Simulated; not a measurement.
# Single-point calculation, with input and output: Lu4Ni3Si8

System: Lu4Ni3Si8 (defect cell, 15 atoms in the cell).
Method: DFT, PBE, plane waves, PAW, no spin polarisation.

The structure derives from a Materials Project entry. Figures and captions count atoms from 1; the log counts them from 0 in places.

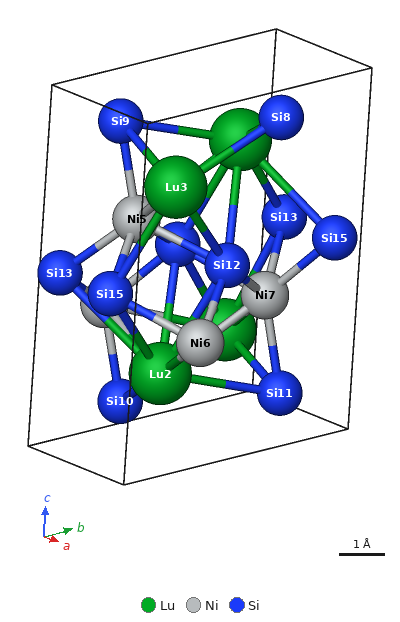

Figure 1. The input geometry (ball-and-stick view of the cell of the calculation, seen slightly off an axis; atoms are numbered from 1 in the order of the input). An atom can appear more than once, as a periodic image.

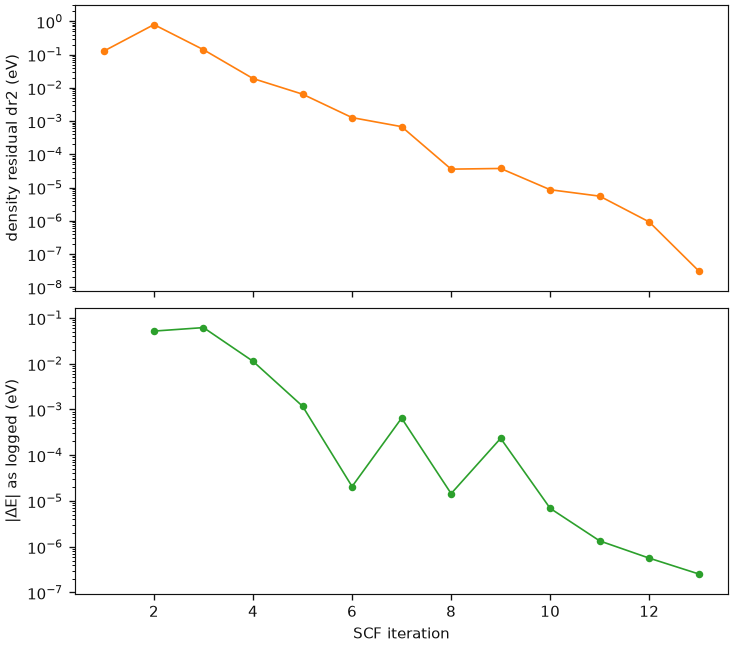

Figure 2. Convergence of the self-consistent field: density residual dr2 and size of the energy change against the SCF iteration. The residual comes down, with one marked jump up, by a factor of about 6, at step 2.

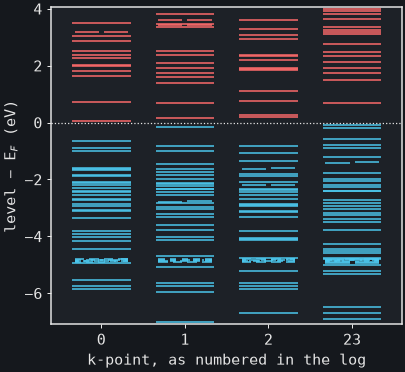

Figure 3. Kohn–Sham levels near the Fermi level (dotted) at the few k-points that the log prints; levels within 0.02 eV of each other stand side by side. The system is metallic on the full mesh.

These pictures come from the run below.

### Input file
```yaml
crystal:
  lattice:
    - [-3.8970481077, 0.0, -3.8928385676]
    - [-3.8970481077, 0.0, 3.8928385676]
    - [-1.9485240539, 8.2964683619, 0.0]
  atoms:
    - { symbol: Lu, position: [0.075900887, 0.8241679677, 0.2027714319] }
    - { symbol: Lu, position: [0.573626134, 0.3223117178, 0.2125929094] }
    - { symbol: Lu, position: [0.9309985801, 0.1778503813, 0.7892565074] }
    - { symbol: Lu, position: [0.4288378551, 0.6795959222, 0.7893236754] }
    - { symbol: Ni, position: [0.4668948264, 0.2155697221, 0.6455628523] }
    - { symbol: Ni, position: [0.0398008155, 0.2861294724, 0.3534609709] }
    - { symbol: Ni, position: [0.5380517271, 0.7889295119, 0.3535758112] }
    - { symbol: Si, position: [0.8996634268, 0.6485263466, 0.9060341535] }
    - { symbol: Si, position: [0.3972965261, 0.1458816267, 0.9199287207] }
    - { symbol: Si, position: [0.1053774309, 0.357650538, 0.0800118602] }
    - { symbol: Si, position: [0.6089234974, 0.8540552314, 0.080127215] }
    - { symbol: Si, position: [0.7611248456, 0.5097338236, 0.5033404203] }
    - { symbol: Si, position: [0.2383332765, -0.0129802223, 0.5071654228] }
    - { symbol: Si, position: [0.2397659022, 0.5111828704, 0.5051046171] }
    - { symbol: Si, position: [0.7630157269, 0.9876320159, 0.5058541123] }
basis:
  ecutwfc: 420
  xc_grid: 2
kpoints:
  mp_grid: { grid: [4, 4, 3], shift: [0.5, 0.5, 0.0] }
hamiltonian:
  xc: pbe
scf:
  occupations: { method: gaussian, width: 0.05 }
  mixing: { algorithm: broyden, beta: 0.9 }
output:
  forces: true
  eigenvalues: true
```

Command:
```bash
dft run input.yaml --threads 8 --pin off --max-ram 14336MiB --backend cpu --events-out ev --progress --plain --runs-dir out
```

### Log
```
Engine: dft, x86_64-unknown-linux-gnu
Pseudopotentials: kind: paw
Pseudopotential: Lu, paw, valence charge 25, recommended cutoff 420 eV (normal), Lu.paw
Pseudopotential: Ni, paw, valence charge 18, recommended cutoff 420 eV (normal), Ni.paw
Pseudopotential: Si, paw, valence charge 4, recommended cutoff 420 eV (normal), Si.paw
Functional definition: PBE
  parameter kappa = 0.804
  parameter beta = 0.06672455060314922
  exchange = pbe_x(kappa = kappa, mu = beta*pi^2/3)
  correlation = pbe_c(beta = beta)
Crystal: 15 atoms, lattice volume = 251.724 Å³
Basis set: ecut = 420 eV, 4909 PW (Γ), exchange–correlation on 80×80×120 points (8 copies of the dense FFT grid, shifted against one another)
Bands: 112, of which v1, the nominal top of the filled ones, is band 93 counted from 1 (92 counted from 0)
Symmetry: 1 space group operations
Space group: P1 (ITA 1), of the structure as read, at distance tolerance 6.3e-5 Å
k-points: 24 of 48 (time reversal used)
Non-local potential: Lu, projectors of the file, l = 0: 3, l = 1: 2, l = 2: 2, l = 3: 3
Non-local potential: Ni, projectors of the file, l = 0: 3, l = 1: 2, l = 2: 3, l = 3: 1
Non-local potential: Si, projectors of the file, l = 0: 2, l = 1: 2, l = 2: 2
PAW form: soft (Blöchl's): semilocal exchange-correlation on the pseudo side does not see the compensation charge
PAW one-centre angular grid: Lu, 590 points (default); XC on 64 Gauss nodes
PAW one-centre angular grid: Ni, 590 points (default); XC on 64 Gauss nodes
PAW one-centre angular grid: Si, 110 points (default); XC on 64 Gauss nodes
Initial density: superposition of atomic densities (neutral atoms: chi_scale 0, normalization atom), corrected by the library's trained network
Initial wavefunctions: pseudopotential atomic-orbital guess
Functional: x = pbe(κ = 0.804, μ = 0.2195149727645171), c = pbe(β = 0.06672455060314922)
SCF iter   1: F=—  HF=-81545.876036 eV  |F-HF|=—  |Δ(HF+E_count)|=         —  Δρ=5.75e-3  dr2=1.30e-1  ethr=1.77e-3  ⟨swp⟩=7.7  Hψ=13144  notcnv=0  defer=120
preconditioner: auto → Kerker (q_TF=auto, 2.594 Å⁻¹)  [metal: Δε(μ)=0.017 eV  Ē_g=10.547 eV  σ=0.050 eV  W_gap=0.19  n_scr=76 (ndim 8)  ℏωp=29.0 eV  f_vac=0.000  D(μ)=5.82/eV (n_scr^D=34)]
SCF iter   2: F=—  HF=-81545.927774 eV  |F-HF|=—  |Δ(HF+E_count)|=   5.17e-2  Δρ=2.14e-2  dr2=7.97e-1  ethr=7.00e-5  ⟨swp⟩=4.0  Hψ=7162  notcnv=0  defer=267  κ⁻¹=1.0e0(r=1)
SCF iter   3: F=—  HF=-81545.866197 eV  |F-HF|=—  |Δ(HF+E_count)|=   6.16e-2  Δρ=7.98e-3  dr2=1.40e-1  ethr=7.00e-5  ⟨swp⟩=3.9  Hψ=5288  notcnv=0  defer=267  κ⁻¹=4.0e-3(r=2)
SCF iter   4: F=—  HF=-81545.854924 eV  |F-HF|=—  |Δ(HF+E_count)|=   1.13e-2  Δρ=3.15e-3  dr2=1.90e-2  ethr=7.00e-5  ⟨swp⟩=2.4  Hψ=5278  notcnv=0  defer=267  κ⁻¹=3.4e-3(r=3)
SCF iter   5: F=—  HF=-81545.853744 eV  |F-HF|=—  |Δ(HF+E_count)|=   1.18e-3  Δρ=1.90e-3  dr2=6.44e-3  ethr=1.02e-5  ⟨swp⟩=2.0  Hψ=4107  notcnv=0  defer=267  κ⁻¹=1.2e-4(r=4)
SCF iter   6: F=—  HF=-81545.853765 eV  |F-HF|=—  |Δ(HF+E_count)|=   2.07e-5  Δρ=8.20e-4  dr2=1.27e-3  ethr=3.46e-6  ⟨swp⟩=2.0  Hψ=4250  notcnv=0  defer=267  κ⁻¹=1.2e-4(r=5)
SCF iter   7: F=—  HF=-81545.853117 eV  |F-HF|=—  |Δ(HF+E_count)|=   6.47e-4  Δρ=5.85e-4  dr2=6.79e-4  ethr=6.80e-7  ⟨swp⟩=2.8  Hψ=5086  notcnv=0  defer=267  κ⁻¹=5.1e-6(r=6)
SCF iter   8: F=—  HF=-81545.853103 eV  |F-HF|=—  |Δ(HF+E_count)|=   1.45e-5  Δρ=1.40e-4  dr2=3.58e-5  ethr=3.65e-7  ⟨swp⟩=2.0  Hψ=3753  notcnv=0  defer=267  κ⁻¹=4.1e-6(r=7)
SCF iter   9: F=—  HF=-81545.852870 eV  |F-HF|=—  |Δ(HF+E_count)|=   2.34e-4  Δρ=1.40e-4  dr2=3.75e-5  ethr=1.92e-8  ⟨swp⟩=2.6  Hψ=5008  notcnv=0  defer=267  κ⁻¹=1.8e-6(r=8)
SCF iter  10: F=—  HF=-81545.852863 eV  |F-HF|=—  |Δ(HF+E_count)|=   6.90e-6  Δρ=6.62e-5  dr2=8.60e-6  ethr=1.92e-8  ⟨swp⟩=2.5  Hψ=4509  notcnv=0  defer=267  κ⁻¹=8.1e-8(r=8)
SCF iter  11: F=—  HF=-81545.852861 eV  |F-HF|=—  |Δ(HF+E_count)|=   1.34e-6  Δρ=5.37e-5  dr2=5.51e-6  ethr=4.62e-9  ⟨swp⟩=2.2  Hψ=4626  notcnv=0  defer=267  κ⁻¹=6.0e-7(r=8)
SCF iter  12: F=—  HF=-81545.852861 eV  |F-HF|=—  |Δ(HF+E_count)|=   5.63e-7  Δρ=2.25e-5  dr2=9.24e-7  ethr=2.96e-9  ⟨swp⟩=2.0  Hψ=4316  notcnv=0  defer=267  κ⁻¹=5.7e-6(r=8)
SCF iter  13: F=-81545.852860 eV  HF=-81545.852860 eV  |F-HF|=9.53e-8  |Δ(HF+E_count)|=   2.54e-7  Δρ=3.75e-6  dr2=3.10e-8  ethr=5.38e-11  ⟨swp⟩=14.5  Hψ=21984  notcnv=0
SCF 1 converged in 13 iterations: F = -81545.852860 eV  dr2 = 3.10e-8
  greatest PAW one-centre occupation: 1.000 electrons in one spin orbital (limit 2), on the Ni atom at site 6 (counted from 0), in its partial waves of l = 1
SCF converged after 13 iterations
Stability not checked: this state was not tested for a lower state beside it, because the mixer in use, unlike msr1, does not test its closes by its own steps (another_mixer; see scf.mixing.algorithm and scf.lower_state_search)
Free energy (F): -81545.852860 eV
Harris-Foulkes:  -81545.852860 eV  (|F-HF|=9.53e-8)
Internal energy: -81545.845183 eV  (E = F + TS)
E sigma→0 (E₀):  -81545.849022 eV
Entropy (-TS):   -0.007677 eV (-0.512 meV/atom)
Fermi energy:    13.519953 eV
--- Per-component energies (eV) ---
  E_band       = -914.602077
  E_kinetic    = 2865.006015
  E_local      = -43692.791231  (includes V_loc(G=0)·N_el)
  E_nonlocal   = 4401.695590
  E_hartree    = 18720.769486
  E_xc         = -1581.340378
  E_vxc        = -1752.636579  (∫ρ·V_xc dr)
  E_paw        = -38482.738028  (= ΣΔE_a)
  E_vpaw       = -177.445531  (= ΣTr[D̂ρ^β])
  E_aug_tail   = 0.001751  (compensation charges beyond the density's cutoff)
  E_ewald      = -23776.448389
  E_smearing   = -0.007677  (= −TS)
  E_closure    = 0.000000  (closes the sum)
  Σ components = -81545.852860   (vs F -81545.852860, Δ=0.00e0)
--- Forces (eV/Å), atoms counted from 1 ---
  atom   1  Lu    -0.00566239     0.00427896     0.00826395
  atom   2  Lu    -0.00158279     0.00231151    -0.00060650
  atom   3  Lu    -0.00096119    -0.00262023     0.00031639
  atom   4  Lu    -0.00624404    -0.00579525    -0.00673136
  atom   5  Ni    -0.00216155    -0.00018605    -0.00268261
  atom   6  Ni    -0.01523246    -0.00281214     0.00120777
  atom   7  Ni     0.00309294    -0.00643550     0.00123413
  atom   8  Si     0.00466439     0.00392329    -0.00173244
  atom   9  Si     0.01668132     0.00119332     0.00333329
  atom  10  Si     0.00577716     0.00065835    -0.00745763
  atom  11  Si    -0.00135574    -0.00224164     0.00180928
  atom  12  Si     0.00108701     0.00003808    -0.00452241
  atom  13  Si     0.00064939     0.00098192    -0.00410185
  atom  14  Si     0.00105941     0.01206514     0.00752501
  atom  15  Si     0.00018804    -0.00540776     0.00414486
  max |Σ_I F_I| component: 4.80e-5 eV/Å
--- Band table (eV; the first three rows and the last of 24) ---
  k-point 0: bands = ["-90.0795", "-90.0787", "-90.0761", "-50.5091", "-50.5088", "-50.5032", "-50.4850", "-50.4838", "-50.4740", "-50.4604", "-50.4600", "-50.4592", "-42.5558", "-42.5198", "-42.5167", "-42.5051", "-13.3277", "-13.2885", "-13.2812", "-13.2792", "-13.2561", "-13.2501", "-13.2403", "-13.2180", "-13.2049", "-13.1975", "-13.1515", "-13.1379", "1.8632", "3.0479", "4.9349", "5.1133", "5.3448", "5.4002", "6.1415", "7.6597", "7.7898", "7.9913", "8.5730", "8.6203", "8.6204", "8.6307", "8.6365", "8.6368", "8.6474", "8.6503", "8.6544", "8.6553", "8.6621", "8.6644", "8.6684", "8.6693", "8.6722", "8.6727", "8.6788", "8.6800", "8.6883", "8.6894", "8.6944", "8.6954", "8.7013", "8.7078", "8.7115", "8.7193", "8.7201", "8.7285", "9.0586", "9.3658", "9.5131", "9.6005", "9.7014", "10.1672", "10.3942", "10.4424", "10.5924", "10.6525", "10.7997", "10.8493", "10.9768", "11.0852", "11.1146", "11.2246", "11.3225", "11.3894", "11.4187", "11.6412", "11.6757", "11.8585", "11.8907", "11.9354", "12.5375", "12.6339", "12.8559", "13.5740", "14.2343", "15.1536", "15.3293", "15.5008", "15.5335", "15.7736", "15.9081", "16.0224", "16.3929", "16.5790", "16.6945", "16.6959", "17.0224", "17.8874", "17.9593", "18.0738", "18.0828", "18.3049"]
  k-point 1: bands = ["-90.0795", "-90.0787", "-90.0761", "-50.5091", "-50.5088", "-50.5032", "-50.4850", "-50.4838", "-50.4740", "-50.4604", "-50.4600", "-50.4592", "-42.5558", "-42.5198", "-42.5167", "-42.5051", "-13.3260", "-13.2884", "-13.2815", "-13.2800", "-13.2562", "-13.2514", "-13.2399", "-13.2177", "-13.2051", "-13.1973", "-13.1514", "-13.1380", "1.9684", "2.8384", "4.9734", "5.1451", "5.3087", "5.3812", "6.4987", "7.5702", "7.7815", "7.8837", "8.4558", "8.6173", "8.6234", "8.6319", "8.6343", "8.6378", "8.6471", "8.6481", "8.6530", "8.6537", "8.6618", "8.6638", "8.6684", "8.6689", "8.6745", "8.6746", "8.6794", "8.6811", "8.6863", "8.6877", "8.6920", "8.6937", "8.7014", "8.7112", "8.7113", "8.7149", "8.7153", "8.7254", "8.8292", "9.4015", "9.4951", "9.7485", "9.9079", "10.1965", "10.3012", "10.4687", "10.5400", "10.6983", "10.7386", "10.7538", "10.9893", "11.0802", "11.1704", "11.1924", "11.2920", "11.3574", "11.3982", "11.5489", "11.6933", "11.7830", "11.8891", "12.0761", "12.5106", "12.6965", "13.3586", "13.6906", "14.2243", "14.8976", "15.1330", "15.2497", "15.4513", "15.6003", "15.9123", "16.0244", "16.8791", "16.9368", "16.9406", "17.0020", "17.1141", "17.1209", "17.3218", "17.7933", "17.9497", "18.2432"]
  k-point 2: bands = ["-90.0795", "-90.0787", "-90.0761", "-50.5091", "-50.5088", "-50.5032", "-50.4850", "-50.4838", "-50.4740", "-50.4604", "-50.4600", "-50.4592", "-42.5558", "-42.5198", "-42.5167", "-42.5051", "-13.3249", "-13.2885", "-13.2810", "-13.2801", "-13.2563", "-13.2520", "-13.2403", "-13.2180", "-13.2051", "-13.1973", "-13.1513", "-13.1381", "2.0622", "2.6857", "4.9299", "5.1180", "5.3493", "5.4034", "6.8167", "7.6749", "7.7624", "7.8835", "8.3088", "8.6168", "8.6235", "8.6324", "8.6360", "8.6393", "8.6467", "8.6503", "8.6522", "8.6554", "8.6620", "8.6633", "8.6671", "8.6712", "8.6736", "8.6750", "8.6802", "8.6819", "8.6879", "8.6882", "8.6937", "8.6950", "8.6982", "8.7068", "8.7086", "8.7181", "8.7216", "8.7268", "8.7466", "9.3979", "9.4238", "9.4738", "9.7202", "10.1968", "10.3678", "10.4037", "10.5790", "10.6256", "10.6735", "10.8392", "10.9743", "11.0826", "11.1406", "11.1901", "11.3240", "11.3361", "11.4357", "11.6285", "11.7017", "11.8973", "11.9074", "12.1840", "12.4453", "12.6921", "13.7301", "13.7977", "14.2790", "14.6225", "15.3601", "15.4005", "15.4345", "15.7246", "15.8720", "15.8938", "16.4517", "16.5935", "16.8135", "17.1088", "17.7140", "17.8476", "17.8547", "17.9675", "18.0026", "18.0587"]
  k-point 23: bands = ["-90.0795", "-90.0787", "-90.0761", "-50.5091", "-50.5088", "-50.5032", "-50.4850", "-50.4838", "-50.4740", "-50.4604", "-50.4600", "-50.4592", "-42.5557", "-42.5189", "-42.5176", "-42.5052", "-13.3191", "-13.2946", "-13.2908", "-13.2722", "-13.2620", "-13.2486", "-13.2264", "-13.2017", "-13.1967", "-13.1853", "-13.1757", "-13.1680", "2.6402", "3.2461", "3.5606", "4.0348", "5.6886", "6.6201", "6.8190", "7.0418", "8.1971", "8.3086", "8.5252", "8.5837", "8.5986", "8.6124", "8.6308", "8.6407", "8.6429", "8.6471", "8.6502", "8.6539", "8.6578", "8.6634", "8.6679", "8.6695", "8.6734", "8.6768", "8.6801", "8.6818", "8.6848", "8.6886", "8.6919", "8.6946", "8.6986", "8.7066", "8.7107", "8.7174", "8.7391", "8.7605", "8.9297", "9.0207", "9.0604", "9.2366", "9.7270", "10.0090", "10.1367", "10.2588", "10.3467", "10.4968", "10.5992", "10.7037", "10.8093", "11.1047", "11.1249", "11.2580", "11.3283", "11.4491", "11.5468", "11.7542", "12.1066", "12.1250", "12.3188", "12.6211", "12.7170", "12.9321", "13.3416", "13.4218", "14.1938", "15.0176", "15.2482", "15.4435", "15.6658", "15.8683", "15.9862", "16.2960", "16.6237", "16.7071", "16.7771", "16.8951", "17.1702", "17.3444", "17.4292", "17.5045", "17.6629", "17.9612"]
```

### Key numbers

```tsv
quantity	value
outcome	converged
electrons treated	186
free energy	−81545.8529 eV
Fermi energy	13.520 eV
gap on the k-point mesh	none (metallic)
largest force (length of the vector)	0.017 eV/Å
hardware	8 threads of Intel Xeon @ 2.50GHz (Skylake/Cascade Lake), 32 GiB of memory available, shared host
wall time	14 s (CPU time 1.8 min)
peak memory	1.6 GiB
```

### Notes

Settings chosen away from the usual ones: scf.mixing.algorithm set to broyden; scf.mixing.beta set to 0.9. The run has no spin polarisation, so a magnetic state may lie lower.
